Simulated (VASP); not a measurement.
# B2O: phonons from a supercell, part 4 of 4

Aim: the phonon dispersion and thermal properties of B2O. The start is a cell from a database of measured crystal structures.

VASP 6.6.1; PBEsol; plane waves and PAW (O, B).

So far. Step 2 (Relax the host): An edge changed by 23 % against the database cell. In a metal the coarse mesh may share the blame. Step 3 (Tight relaxation): The run ended after 18 ionic steps, 0.092 eV below its first step, once forces and stress met EDIFFG = -0.002.

## Step 4: Force constants in the supercell (continued)

From OUTCAR (step 4):

```text
  LATTYP: Found a hexagonal cell.
 ALAT       =     7.5394386021
 C/A-ratio  =     1.2532285920

The static configuration has the point symmetry D_3d.

 Found     17 irreducible k-points:

   k-points           NKPTS =     17   k-points in BZ     NKDIM =     17   number of bands    NBANDS=    148

   dimension x,y,z NGX =    54 NGY =   54 NGZ =   70
   dimension x,y,z NGXF=   108 NGYF=  108 NGZF=  140

   ENCUT  =  480.0 eV  35.28 Ry    5.94 a.u.  13.47 13.47 16.88*2*pi/ulx,y,z

   NELECT =     216.0000    total number of electrons

 E-fermi :   5.2277

 k-point     1 :       0.0000    0.0000    0.0000
  band No.  band energies     occupation
    ...
    103       3.6385      2.00000
    104       3.6385      2.00000
    105       3.6388      2.00000
    106       3.6388      2.00000
    107       3.6394      2.00000
    108       6.0382     -0.00000
    109       6.0382     -0.00000
    110       6.0382     -0.00000
    111       6.0383     -0.00000
    112       6.0383     -0.00000
    ...

 k-point     2 :       0.2000   -0.0000    0.0000
  band No.  band energies     occupation
    ...
    103       3.7248      2.00000
    104       3.9756      2.00000
    105       3.9758      2.00000
    106       4.1961      2.00000
    107       4.4288      2.00000
    108       5.4181     -0.03876
    109       5.4181     -0.03881
    110       5.6051     -0.02265
    111       5.9193     -0.00001
    112       5.9193     -0.00001
    ...

  energy-cutoff  :      480.00
  volume of cell :      465.13
      direct lattice vectors                 reciprocal lattice vectors
     7.539438602  0.000000000  0.000000000     0.132635870  0.076577355  0.000000000
    -3.769719301  6.529345360  0.000000000     0.000000000  0.153154711  0.000000000
     0.000000000  0.000000000  9.448640024     0.000000000  0.000000000  0.105835337

 POSITION                                       TOTAL-FORCE (eV/Angst)
 -----------------------------------------------------------------------------------
      0.00000      1.45097      6.15455        -0.000000     -0.050174     -0.097799
     -1.25657      3.62741      6.15455        -0.001128     -0.000651     -0.009988
     -2.51315      5.80386      6.15455        -0.043452      0.025087     -0.097799
      2.51315      1.45097      6.15455         0.002060      0.001189     -0.006592
      1.25657      3.62741      6.15455         0.001128     -0.000651     -0.009988
     -0.00000      5.80386      6.15455         0.000000      0.001303     -0.009988
      5.02629      1.45097      6.15455        -0.002060      0.001189     -0.006592
      3.76972      3.62741      6.15455        -0.000000     -0.002379     -0.006592
      2.51315      5.80386      6.15455         0.043452      0.025087     -0.097799
      1.25657      0.72548      3.29409        -0.004881     -0.002818      0.006003
      0.00000      2.90193      3.29409        -0.000000     -0.002074      0.005702
     -1.25657      5.07838      3.29409        -0.001796      0.001037      0.005702
      3.76972      0.72548      3.29409        -0.000000     -0.000530      0.004676
      2.51315      2.90193      3.29409        -0.000459      0.000265      0.004676
      1.25657      5.07838      3.29409         0.001796      0.001037      0.005702
      6.28287      0.72548      3.29409         0.004881     -0.002818      0.006003
      5.02629      2.90193      3.29409         0.000459      0.000265      0.004676
      3.76972      5.07838      3.29409         0.000000      0.005636      0.006003
      0.00000      1.45097      9.10942        -0.000000     -0.000907     -0.001418
     -1.25657      3.62741      9.10942         0.000112      0.000065     -0.000878
     -2.51315      5.80386      9.10942        -0.000786      0.000454     -0.001418
      2.51315      1.45097      9.10942        -0.000182     -0.000105     -0.001086
      1.25657      3.62741      9.10942        -0.000112      0.000065     -0.000878
     -0.00000      5.80386      9.10942        -0.000000     -0.000130     -0.000878
      5.02629      1.45097      9.10942         0.000182     -0.000105     -0.001086
      3.76972      3.62741      9.10942         0.000000      0.000210     -0.001086
      2.51315      5.80386      9.10942         0.000786      0.000454     -0.001418
      1.25657      0.72548      0.33922        -0.000099     -0.000057      0.000717
      0.00000      2.90193      0.33922        -0.000000     -0.000258      0.000512
     -1.25657      5.07838      0.33922        -0.000223      0.000129      0.000512
      3.76972      0.72548      0.33922        -0.000000     -0.000037      0.000758
      2.51315      2.90193      0.33922        -0.000032      0.000019      0.000758
      1.25657      5.07838      0.33922         0.000223      0.000129      0.000512
      6.28287      0.72548      0.33922         0.000099     -0.000057      0.000717
      5.02629      2.90193      0.33922         0.000032      0.000019      0.000758
      3.76972      5.07838      0.33922         0.000000      0.000114      0.000717
      0.00000      0.00000      5.58468         0.000000     -0.000000      0.454023
     -1.25657      2.17645      5.59968         0.005803      0.002077      0.010517
[...]
-----------------------------------------------------------------------------------
[...]
0.000000  2.901931  3.294087    -0.000000   -0.000000    0.093752
     -1.256573  5.078380  3.294087     0.000000    0.000000    0.093752
      3.769719  0.725483  3.294087    -0.000000   -0.000000    0.093752
      2.513146  2.901931  3.294087    -0.000000   -0.000000    0.093752
      1.256573  5.078380  3.294087    -0.000000    0.000000    0.093752
      6.282866  0.725483  3.294087    -0.000000   -0.000000    0.093752
      5.026292  2.901931  3.294087     0.000000   -0.000000    0.093752
      3.769719  5.078380  3.294087     0.000000    0.000000    0.093752
      0.000000  1.450966  9.109418    -0.000000    0.000000    0.001093
     -1.256573  3.627414  9.109418    -0.000000   -0.000000    0.001093
     -2.513146  5.803863  9.109418     0.000000   -0.000000    0.001093
      2.513146  1.450966  9.109418    -0.000000   -0.000000    0.001093
      1.256573  3.627414  9.109418     0.000000   -0.000000    0.001093
     -0.000000  5.803863  9.109418    -0.000000    0.000000    0.001093
      5.026292  1.450966  9.109418     0.000000   -0.000000    0.001093
      3.769719  3.627414  9.109418    -0.000000    0.000000    0.001093
      2.513146  5.803863  9.109418    -0.000000   -0.000000    0.001093
      1.256573  0.725483  0.339222    -0.000000   -0.000000   -0.001093
      0.000000  2.901931  0.339222     0.000000    0.000000   -0.001093
     -1.256573  5.078380  0.339222     0.000000   -0.000000   -0.001093
      3.769719  0.725483  0.339222     0.000000    0.000000   -0.001093
      2.513146  2.901931  0.339222     0.000000   -0.000000   -0.001093
      1.256573  5.078380  0.339222    -0.000000    0.000000   -0.001093
      6.282866  0.725483  0.339222     0.000000    0.000000   -0.001093
      5.026292  2.901931  0.339222    -0.000000   -0.000000   -0.001093
      3.769719  5.078380  0.339222     0.000000    0.000000   -0.001093
      0.000000  0.000000  5.599676     0.000000   -0.000000    0.216252
     -1.256573  2.176448  5.599676     0.000000    0.000000    0.216252
[...]
3.769719  2.176448  3.848964     0.000000    0.000000   -0.216252
      2.513146  4.352897  3.848964     0.000000   -0.000000   -0.216252

   2 f  =   32.377588 THz   203.434383 2PiTHz 1080.000072 cm-1   133.902883 meV
             X         Y         Z           dx          dy          dz
      0.000000  1.450966  6.154553     0.085526    0.049380    0.053038
     -1.256573  3.627414  6.154553     0.085528    0.049379    0.053036
     -2.513146  5.803863  6.154553     0.085528    0.049379    0.053037
      2.513146  1.450966  6.154553    -0.058854   -0.033980   -0.062412
      1.256573  3.627414  6.154553    -0.058855   -0.033978   -0.062412
     -0.000000  5.803863  6.154553    -0.058853   -0.033980   -0.062413
      5.026292  1.450966  6.154553    -0.026672   -0.015400    0.009375
      3.769719  3.627414  6.154553    -0.026673   -0.015400    0.009376
      2.513146  5.803863  6.154553    -0.026674   -0.015399    0.009377
      1.256573  0.725483  3.294087     0.083774    0.048366    0.049562
      0.000000  2.901931  3.294087     0.083772    0.048367    0.049563
     -1.256573  5.078380  3.294087     0.083773    0.048366    0.049563
      3.769719  0.725483  3.294087    -0.019940   -0.011513    0.014661
      2.513146  2.901931  3.294087    -0.019940   -0.011513    0.014660
      1.256573  5.078380  3.294087    -0.019942   -0.011512    0.014662
      6.282866  0.725483  3.294087    -0.063834   -0.036853   -0.064224
      5.026292  2.901931  3.294087    -0.063832   -0.036854   -0.064224
      3.769719  5.078380  3.294087    -0.063832   -0.036855   -0.064225
      0.000000  1.450966  9.109418     0.000832    0.000480    0.000283
     -1.256573  3.627414  9.109418     0.000832    0.000480    0.000283
     -2.513146  5.803863  9.109418     0.000832    0.000480    0.000283
      2.513146  1.450966  9.109418    -0.000114   -0.000066    0.000578
      1.256573  3.627414  9.109418    -0.000114   -0.000066    0.000578
     -0.000000  5.803863  9.109418    -0.000114   -0.000066    0.000578
      5.026292  1.450966  9.109418    -0.000718   -0.000415   -0.000861
      3.769719  3.627414  9.109418    -0.000718   -0.000415   -0.000861
      2.513146  5.803863  9.109418    -0.000718   -0.000415   -0.000861
      1.256573  0.725483  0.339222     0.000857    0.000495    0.000348
      0.000000  2.901931  0.339222     0.000857    0.000495    0.000348
     -1.256573  5.078380  0.339222     0.000857    0.000495    0.000348
      3.769719  0.725483  0.339222    -0.000672   -0.000388   -0.000872
      2.513146  2.901931  0.339222    -0.000672   -0.000388   -0.000872
      1.256573  5.078380  0.339222    -0.000673   -0.000388   -0.000872
      6.282866  0.725483  0.339222    -0.000185   -0.000107    0.000524
      5.026292  2.901931  0.339222    -0.000185   -0.000107    0.000524
      3.769719  5.078380  0.339222    -0.000185   -0.000107    0.000524
      0.000000  0.000000  5.599676    -0.090186   -0.052070   -0.264080
     -1.256573  2.176448  5.599676    -0.090188   -0.052070   -0.264073
[...]
3.769719  2.176448  3.848964     0.042962    0.024805    0.000021
      2.513146  4.352897  3.848964     0.042962    0.024805    0.000023

   3 f  =   32.377588 THz   203.434383 2PiTHz 1080.000072 cm-1   133.902883 meV
             X         Y         Z           dx          dy          dz
    [... 9114 further lines ...]
      5.026292  0.000000  3.848964    -0.000000   -0.000000    0.000809
      3.769719  2.176448  3.848964     0.000000    0.000000   -0.000809
      2.513146  4.352897  3.848964    -0.000000    0.000000    0.000000

 ELASTIC MODULI CONTR FROM IONIC RELAXATION (kBar)
 Direction    XX          YY          ZZ          XY          YZ          ZX
 --------------------------------------------------------------------------------
 XX           0.0000      0.0000      0.0000      0.0000      0.0000      0.0000
 YY           0.0000      0.0000      0.0000      0.0000      0.0000      0.0000
 ZZ           0.0000      0.0000      0.0000      0.0000      0.0000      0.0000
 XY           0.0000      0.0000      0.0000      0.0000      0.0000      0.0000
 YZ           0.0000      0.0000      0.0000      0.0000      0.0000      0.0000
 ZX           0.0000      0.0000      0.0000      0.0000      0.0000      0.0000
 --------------------------------------------------------------------------------

[... 1 part as in an earlier step ...]

[... 7 further parts left out ...]
```

The last energy, forces, stress and levels in OUTCAR belong to the last displaced cell, not to the cell of POSCAR.

Numbers from this step:

```
electrons          : 216
lowest frequency   : -976.4 cm⁻¹
highest frequency  : 1135 cm⁻¹
dynamically stable : no
```

No long-range dipole term. Phonon branches along the path, in cm⁻¹:

```tsv
point	branch 1	branch 2	branch 3	branch 4	branch 15	branch 16	branch 17	branch 18
Γ	0	0	0	37	910	953	953	1135
M	-594	-473	-456	327	954	983	1009	1083
K	-976	-518	-518	432	893	893	1011	1035
Γ	0	0	0	37	910	953	953	1135
A	20	20	31	31	910	953	953	1135
L	-594	-473	-456	327	954	983	1009	1083
H	-976	-518	-518	432	893	893	1011	1035
A	20	20	31	31	910	953	953	1135
jump to L	-594	-473	-456	327	954	983	1009	1083
M	-594	-473	-456	327	954	983	1009	1083
jump to K	-976	-518	-518	432	893	893	1011	1035
H	-976	-518	-518	432	893	893	1011	1035
```

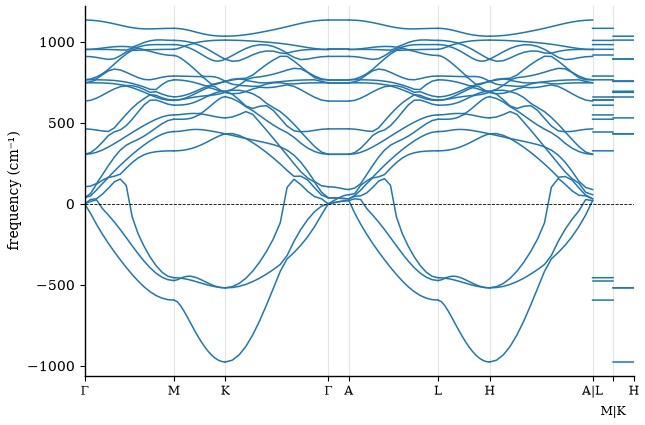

Phonon branches along the path.

The phonon density of states has structure finer than the step of the table below, so its rows give means over 100 cm⁻¹, whole bins alone (the curve runs from -1000 to 1160 cm⁻¹). Peaks (cm⁻¹: height): 446.5: 0.029, 744.0: 0.0513, 765.4: 0.0357, 777.4: 0.0351, 952.2: 0.0379, 980.2: 0.0466, 1078.9: 0.0294.

Table of phonon density of states by frequency; means over each step:

```tsv
frequency (cm⁻¹)	phonon density of states (states/cm⁻¹/cell)
-900	0.00104
-800	0.00115
-700	0.00138
-600	0.00195
-500	0.00730
-400	0.00676
-300	0.00355
-200	0.00227
-100	0.00155
0	7.8e-4
100	0.00287
200	0.00391
300	0.00893
400	0.0146
500	0.0123
600	0.0142
700	0.0316
800	0.0174
900	0.0145
1000	0.0231
1100	0.00859
```

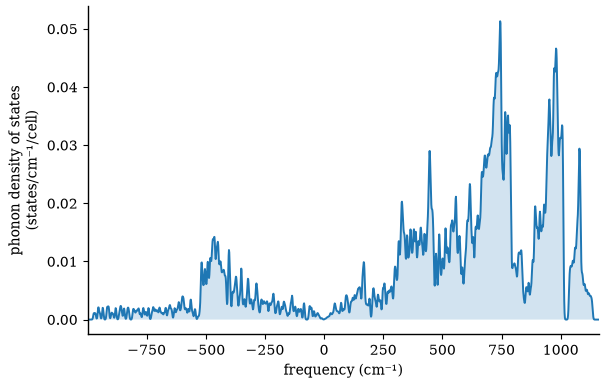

Phonon density of states, plotted against frequency.

## Step 5: Results

| Quantity | Value |
| --- | --- |
| highest frequency | 1135 cm⁻¹ |
| lowest frequency | -976 cm⁻¹ |

What this shows: The spectrum reaches 1135 cm⁻¹, and its lowest point lies at -976 cm⁻¹. Imaginary modes (printed as negative) make the structure unstable in the harmonic picture at these settings. Where their wave vectors fit the supercell they are computed directly; elsewhere they may come from the interpolation. Frequencies between the wave vectors that fit the supercell are interpolated.

Run times and hardware (VASP, PBEsol, B2O), all on 4 MPI ranks of AMD EPYC 7R43 (Zen 3), shared host:

| run | atoms | k-mesh | cutoff | wall time |
| --- | --- | --- | --- | --- |
| cell relaxation | 6 | 8×8×3 | 520 eV | 2.5 min |
| cell relaxation | 6 | 15×15×4 | 480 eV | 4.4 min |
| finite displacements | 54 | 5×5×4 | 480 eV | 2.2 h |

[Lines on the potential files, build, host, timing and source positions are cut from VASP's logs without a mark.]

[Logs are printed without paths, hosts, clocks, repeated set-up lines and the standing remarks that a program may print on its own settings, such as how far it seeks lower states.]

[Hosts, paths, dates, database ids (printed as entryN), source tags and the programs' standing remarks are cut or masked in the printed files.]

[Runs that stopped without an error message from VASP are left out.]
